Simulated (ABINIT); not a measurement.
## RbCl: dielectric calculation (part 1 of 2)

System: RbCl (Pm-3m, 2 atoms in the cell).
Method: Kohn-Sham DFT of a periodic cell, WC, PseudoDojo NC SR PBEsol v0.4 stringent, no spin polarisation (ABINIT 10.8.3).

The structure derives from a Materials Project entry.

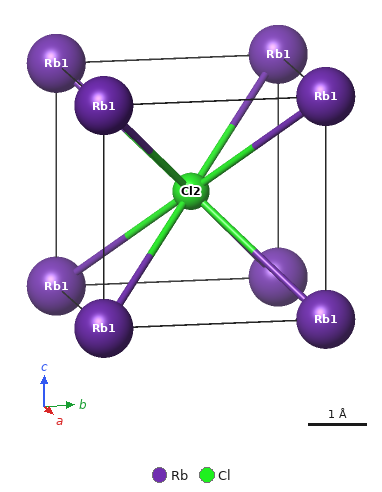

Fig. 1: The input geometry (ball-and-stick view of the cell of the calculation, seen slightly off an axis; atoms are numbered from 1 in the order of the input).

Input
```
# Datasets
ndtset 3

# Pseudopotentials
pp_dirpath "./"
pseudos "Rb.upf, Cl.upf"

# Structure
acell 3*1.0 Angstrom
rprim
     3.9359705100     0.0000000000     0.0000000000
     0.0000000000     3.9359705100     0.0000000000
     0.0000000000     0.0000000000     3.9359705100
ntypat 2
znucl 37 17
natom 2
typat 1 2
xred
            0.0            0.0            0.0
            1/2            1/2            1/2

# Plane-wave basis
ecut 680.284656 eV

# k points
ngkpt 4 4 4
nshiftk 1
shiftk 0.5 0.5 0.5

# Exchange and correlation
ixc 23

# Bands and occupations
nband 8
occopt 1

# SCF cycle
nstep 80
diemac 6.0

# Output
prteig 0
prtebands 0
prtwf 0
prtden 0
prtpot 0

# Dataset 1: ground state
kptopt1 1
tolvrs1 1.0e-15
prtwf1 1

# Dataset 2: derivatives of the wave functions by k
iscf2 -3
rfelfd2 2
rfdir2 1 1 1
getwfk2 1
kptopt2 2
nqpt2 1
qpt2 0.0 0.0 0.0
tolwfr2 1.0e-18
prtwf2 1

# Dataset 3: response at q = 0 to electric field
rfelfd3 3
rfdir3 1 1 1
getwfk3 1
getddk3 2
kptopt3 2
nqpt3 1
qpt3 0.0 0.0 0.0
tolvrs3 1.0e-9
```

File mrgddb.in
```
merged_DDB
RbCl
2
runo_DS1_DDB
runo_DS3_DDB
```

File anaddb.abi
```
ddb_filepath "merged_DDB"
output_file "anaddb.abo"
outdata_prefix "ana"
asr 1
chneut 1
dipdip 1
dieflag 2
enunit 0
```

Hardware: 1 thread of Arm Neoverse V1, 24 GiB of memory available, shared host.

Launched with:
```bash
abinit run.abi > log 2>&1
mrgddb < mrgddb.in > mrgddb.log 2>&1
anaddb anaddb.abi > anaddb.log 2>&1
```

What the program printed
```
.Version 10.8.3 of ABINIT
 DATASET    1 : space group Pm -3 m (#221); Bravais cP (primitive cubic)
================================================================================
 Values of the parameters that define the memory need for DATASET  1.
     intxc =       0    ionmov =       0      iscf =       7    lmnmax =       6
     lnmax =       6     mgfft =      36  mpssoang =       3    mqgrid =    3001
     natom =       2  nloc_mem =       1    nspden =       1   nspinor =       1
    nsppol =       1      nsym =      48    n1xccc =    2501    ntypat =       2
    occopt =       1   xclevel =       2
       mpw =        2460          nfft =       46656          nkpt =           4
================================================================================
================================================================================

 DATASET    2 : space group Pm -3 m (#221); Bravais cP (primitive cubic)
================================================================================
 Values of the parameters that define the memory need for DATASET  2 (RF).
     intxc =       0      iscf =      -3    lmnmax =       6     lnmax =       6
     mgfft =      36  mpssoang =       3    mqgrid =    3001     natom =       2
  nloc_mem =       1    nspden =       1   nspinor =       1    nsppol =       1
      nsym =      48    n1xccc =    2501    ntypat =       2    occopt =       1
   xclevel =       2
      nfft =       46656          nkpt =          32
================================================================================
================================================================================

 DATASET    3 : space group Pm -3 m (#221); Bravais cP (primitive cubic)
================================================================================
 Values of the parameters that define the memory need for DATASET  3 (RF).
     intxc =       0      iscf =       7    lmnmax =       6     lnmax =       6
     mgfft =      36  mpssoang =       3    mqgrid =    3001     natom =       2
  nloc_mem =       1    nspden =       1   nspinor =       1    nsppol =       1
      nsym =      48    n1xccc =    2501    ntypat =       2    occopt =       1
   xclevel =       2
      nfft =       46656          nkpt =          32
================================================================================
================================================================================

--------------------------------------------------------------------------------
------------- Echo of variables that govern the present computation ------------
--------------------------------------------------------------------------------
 -outvars: echo values of preprocessed input variables --------
            acell      1.8897261259E+00  1.8897261259E+00  1.8897261259E+00 Bohr
              amu      8.54678000E+01  3.54527000E+01
           diemac      6.00000000E+00
             ecut      2.50000000E+01 Hartree
           getddk1          0
           getddk2          0
           getddk3          2
           getwfk1          0
           getwfk2          1
           getwfk3          1
             iscf1          7
             iscf2         -3
             iscf3          7
              ixc          23
           jdtset        1    2    3
           kptopt1          1
           kptopt2          2
           kptopt3          2
         kptrlatt        4    0    0      0    4    0      0    0    4
          kptrlen      2.97516252E+01
            natom           2
            nband1          8
            nband2          8
            nband3          8
           ndtset           3
            ngfft          36      36      36
             nkpt1          4
             nkpt2         32
             nkpt3         32
             nqpt1          0
             nqpt2          1
             nqpt3          1
            nstep          80
             nsym          48
           ntypat           2
        optdriver1          0
        optdriver2          1
        optdriver3          1
           prtden           0
        prtebands           0
           prteig           0
            prtwf1          1
            prtwf2          1
            prtwf3          0
           rfelfd1          0
           rfelfd2          2
           rfelfd3          3
            rprim      3.9359705100E+00  0.0000000000E+00  0.0000000000E+00
                       0.0000000000E+00  3.9359705100E+00  0.0000000000E+00
                       0.0000000000E+00  0.0000000000E+00  3.9359705100E+00
           shiftk      5.00000000E-01  5.00000000E-01  5.00000000E-01
          spgroup         221
           tolvrs1     1.00000000E-15
           tolvrs2     0.00000000E+00
           tolvrs3     1.00000000E-09
           tolwfr1     0.00000000E+00
           tolwfr2     1.00000000E-18
           tolwfr3     0.00000000E+00
            typat      1  2
           xangst      0.0000000000E+00  0.0000000000E+00  0.0000000000E+00
                       1.9679852550E+00  1.9679852550E+00  1.9679852550E+00
            xcart      0.0000000000E+00  0.0000000000E+00  0.0000000000E+00
                       3.7189531518E+00  3.7189531518E+00  3.7189531518E+00
             xred      0.0000000000E+00  0.0000000000E+00  0.0000000000E+00
                       5.0000000000E-01  5.0000000000E-01  5.0000000000E-01
            znucl       37.00000   17.00000

================================================================================

 chkinp: Checking input parameters for consistency, jdtset=   1.

 chkinp: Checking input parameters for consistency, jdtset=   2.

 chkinp: Checking input parameters for consistency, jdtset=   3.

================================================================================
== DATASET  1 ==================================================================

--- !DatasetInfo
iteration_state: {dtset: 1, }
dimensions: {natom: 2, nkpt: 4, mband: 8, nsppol: 1, nspinor: 1, nspden: 1, mpw: 2460, }
cutoff_energies: {ecut:  25.0, pawecutdg:  -1.0, }
electrons: {nelect:   1.60000000E+01, charge:   0.00000000E+00, occopt:   1.00000000E+00, tsmear:   1.00000000E-02, }
meta: {optdriver: 0, ionmov: 0, optcell: 0, iscf: 7, paral_kgb: 0, }
...

 Exchange-correlation functional for the present dataset will be:
  GGA: Wu Cohen functional - ixc=23
  Z. Wu and R. E. Cohen, PRB 73, 235116 (2006)

 Real(R)+Recip(G) space primitive vectors, cartesian coordinates (Bohr,Bohr^-1):
 R(1)=  7.4379063  0.0000000  0.0000000  G(1)=  0.1344464  0.0000000  0.0000000
 R(2)=  0.0000000  7.4379063  0.0000000  G(2)=  0.0000000  0.1344464  0.0000000
 R(3)=  0.0000000  0.0000000  7.4379063  G(3)=  0.0000000  0.0000000  0.1344464
 Unit cell volume ucvol=  4.1148320E+02 bohr^3
 Angles (23,13,12)=  9.00000000E+01  9.00000000E+01  9.00000000E+01 degrees

 getcut: wavevector=  0.0000  0.0000  0.0000  ngfft=  36  36  36
         ecut(hartree)=     25.000   => boxcut(ratio)=   2.15039

--- Pseudopotential description ------------------------------------------------
- pspini: atom type   1  psp file is ./Rb.upf
  37.00000   9.00000  180301                  znucl, zion, pspdat
12 -116133 2 -1 2280                          pspcod,pspxc,lmax,lloc,mmax
     nproj     2     2     2

- pspini: atom type   2  psp file is ./Cl.upf
  17.00000   7.00000  180301                  znucl, zion, pspdat
12 -116133 2 -1 1028                          pspcod,pspxc,lmax,lloc,mmax
     nproj     2     2     2

   6.95027416E+02                                ecore*ucvol(ha*bohr**3)
--------------------------------------------------------------------------------

================================================================================

--- !BeginCycle
iteration_state: {dtset: 1, }
solver: {iscf: 7, nstep: 80, nline: 4, wfoptalg: 0, }
tolerances: {tolvrs: 1.00E-15, }
...

     iter   Etot(hartree)      deltaE(h)  residm     vres2
 ETOT  1  -43.584432401191    -4.358E+01 8.862E-03 8.989E+01
 ETOT  2  -43.600388266754    -1.596E-02 1.341E-06 9.144E+00
 ETOT  3  -43.602872044450    -2.484E-03 2.131E-05 7.093E-01
 ETOT  4  -43.602984265488    -1.122E-04 1.391E-06 1.532E-03
 ETOT  5  -43.602984490177    -2.247E-07 6.381E-10 4.325E-05
 ETOT  6  -43.602984493356    -3.179E-09 1.335E-11 1.603E-06
 ETOT  7  -43.602984493428    -7.206E-11 3.902E-13 2.732E-08
 ETOT  8  -43.602984493431    -3.283E-12 4.789E-14 9.010E-10
 ETOT  9  -43.602984493432    -3.126E-13 1.064E-15 1.540E-11
 ETOT 10  -43.602984493431     1.847E-13 1.208E-17 5.948E-14
 ETOT 11  -43.602984493432    -2.913E-13 1.476E-19 6.585E-15
 ETOT 12  -43.602984493432     3.553E-14 9.788E-21 5.754E-17

 At SCF step   12       vres2   =  5.75E-17 < tolvrs=  1.00E-15 =>converged.

 Cartesian components of stress tensor (hartree/bohr^3)
  sigma(1 1)=  2.28484263E-05  sigma(3 2)=  0.00000000E+00
  sigma(2 2)=  2.28484263E-05  sigma(3 1)=  0.00000000E+00
  sigma(3 3)=  2.28484263E-05  sigma(2 1)=  0.00000000E+00

--- !ResultsGS
iteration_state: {dtset: 1, }
comment   : Summary of ground state results
lattice_vectors:
- [  7.4379063,   0.0000000,   0.0000000, ]
- [  0.0000000,   7.4379063,   0.0000000, ]
- [  0.0000000,   0.0000000,   7.4379063, ]
lattice_lengths: [   7.43791,    7.43791,    7.43791, ]
lattice_angles: [ 90.000,  90.000,  90.000, ] # degrees, (23, 13, 12)
lattice_volume:   4.1148320E+02
convergence: {deltae:  3.553E-14, res2:  5.754E-17, residm:  9.788E-21, diffor: null, }
etotal    :  -4.36029845E+01
entropy   :   0.00000000E+00
fermie    :  -1.96802981E-02
cartesian_stress_tensor: # hartree/bohr^3
- [  2.28484263E-05,   0.00000000E+00,   0.00000000E+00, ]
- [  0.00000000E+00,   2.28484263E-05,   0.00000000E+00, ]
- [  0.00000000E+00,   0.00000000E+00,   2.28484263E-05, ]
pressure_GPa:  -6.7222E-01
xred      :
- [  0.0000E+00,   0.0000E+00,   0.0000E+00, Rb]
- [  5.0000E-01,   5.0000E-01,   5.0000E-01, Cl]
cartesian_forces: # hartree/bohr
- [ -0.00000000E+00,  -0.00000000E+00,  -0.00000000E+00, ]
- [ -0.00000000E+00,  -0.00000000E+00,  -0.00000000E+00, ]
force_length_stats: {min:   0.00000000E+00, max:   0.00000000E+00, mean:   0.00000000E+00, }
...

 Integrated electronic density in atomic spheres:
 ------------------------------------------------
 Atom  Sphere_radius  Integrated_density
    1        2.00000          6.01204994
    2        2.00000          5.04803825
================================================================================

 ----iterations are completed or convergence reached----

 Mean square residual over all n,k,spin=   31.994E-22; max=  97.879E-22
 reduced coordinates (array xred) for    2 atoms
       0.000000000000      0.000000000000      0.000000000000
       0.500000000000      0.500000000000      0.500000000000
 rms dE/dt=  0.0000E+00; max dE/dt=  0.0000E+00; dE/dt below (all hartree)
    1       0.000000000000      0.000000000000      0.000000000000
    2       0.000000000000      0.000000000000      0.000000000000

 cartesian coordinates (angstrom) at end:
    1      0.00000000000000     0.00000000000000     0.00000000000000
    2      1.96798525500000     1.96798525500000     1.96798525500000

 cartesian forces (hartree/bohr) at end:
    1     -0.00000000000000    -0.00000000000000    -0.00000000000000
    2     -0.00000000000000    -0.00000000000000    -0.00000000000000
 frms,max,avg= 0.0000000E+00 0.0000000E+00   0.000E+00  0.000E+00  0.000E+00 h/b

 cartesian forces (eV/Angstrom) at end:
    1     -0.00000000000000    -0.00000000000000    -0.00000000000000
    2     -0.00000000000000    -0.00000000000000    -0.00000000000000
 frms,max,avg= 0.0000000E+00 0.0000000E+00   0.000E+00  0.000E+00  0.000E+00 e/A
 length scales=  1.889726125908  1.889726125908  1.889726125908 bohr
              =  1.000000000000  1.000000000000  1.000000000000 angstroms
 Fermi (or HOMO) energy (hartree) =  -0.01968   Average Vxc (hartree)=  -0.31346
 Eigenvalues (hartree) for nkpt=   4  k points:
 kpt#   1, nband=  8, wtk=  0.12500, kpt=  0.1250  0.1250  0.1250 (reduced coord)
  -0.91065   -0.46529   -0.32217   -0.32217   -0.31882   -0.02936   -0.02054   -0.02054
 prteigrs : prtvol=0 or 1, do not print more k-points.

--- !EnergyTerms
iteration_state     : {dtset: 1, }
comment             : Components of total free energy in Hartree
kinetic             :  1.28439791921805E+01
hartree             :  6.47410523629179E+00
xc                  : -1.15485818517205E+01
Ewald energy        : -3.15876931880522E+01
psp_core            :  1.68907847152188E+00
local_psp           : -2.25827259901195E+01
non_local_psp       :  1.10885363646641E+00
total_energy        : -4.36029844934316E+01
total_energy_eV     : -1.18649765252829E+03
band_energy         : -4.90439335929027E+00
...

 Cartesian components of stress tensor (hartree/bohr^3)
  sigma(1 1)=  2.28484263E-05  sigma(3 2)=  0.00000000E+00
  sigma(2 2)=  2.28484263E-05  sigma(3 1)=  0.00000000E+00
  sigma(3 3)=  2.28484263E-05  sigma(2 1)=  0.00000000E+00

-Cartesian components of stress tensor (GPa)         [Pressure= -6.7222E-01 GPa]
- sigma(1 1)=  6.72223912E-01  sigma(3 2)=  0.00000000E+00
- sigma(2 2)=  6.72223912E-01  sigma(3 1)=  0.00000000E+00
- sigma(3 3)=  6.72223912E-01  sigma(2 1)=  0.00000000E+00

================================================================================
== DATASET  2 ==================================================================

--- !DatasetInfo
iteration_state: {dtset: 2, }
dimensions: {natom: 2, nkpt: 32, mband: 8, nsppol: 1, nspinor: 1, nspden: 1, mpw: 2460, }
cutoff_energies: {ecut:  25.0, pawecutdg:  -1.0, }
electrons: {nelect:   1.60000000E+01, charge:   0.00000000E+00, occopt:   1.00000000E+00, tsmear:   1.00000000E-02, }
meta: {optdriver: 1, rfelfd: 2, }
...

 mkfilename : getwfk/=0, take file _WFK from output of DATASET   1.

 Exchange-correlation functional for the present dataset will be:
  GGA: Wu Cohen functional - ixc=23
  Z. Wu and R. E. Cohen, PRB 73, 235116 (2006)

 Real(R)+Recip(G) space primitive vectors, cartesian coordinates (Bohr,Bohr^-1):
 R(1)=  7.4379063  0.0000000  0.0000000  G(1)=  0.1344464  0.0000000  0.0000000
 R(2)=  0.0000000  7.4379063  0.0000000  G(2)=  0.0000000  0.1344464  0.0000000
 R(3)=  0.0000000  0.0000000  7.4379063  G(3)=  0.0000000  0.0000000  0.1344464
 Unit cell volume ucvol=  4.1148320E+02 bohr^3
 Angles (23,13,12)=  9.00000000E+01  9.00000000E+01  9.00000000E+01 degrees
 setup1 : take into account q-point for computing boxcut.

 getcut: wavevector=  0.0000  0.0000  0.0000  ngfft=  36  36  36
         ecut(hartree)=     25.000   => boxcut(ratio)=   2.15039
```

The ABINIT run behind this (2 atoms in its input) took 73 s on one thread of Arm Neoverse V1. The machine was shared, so the time is rough.
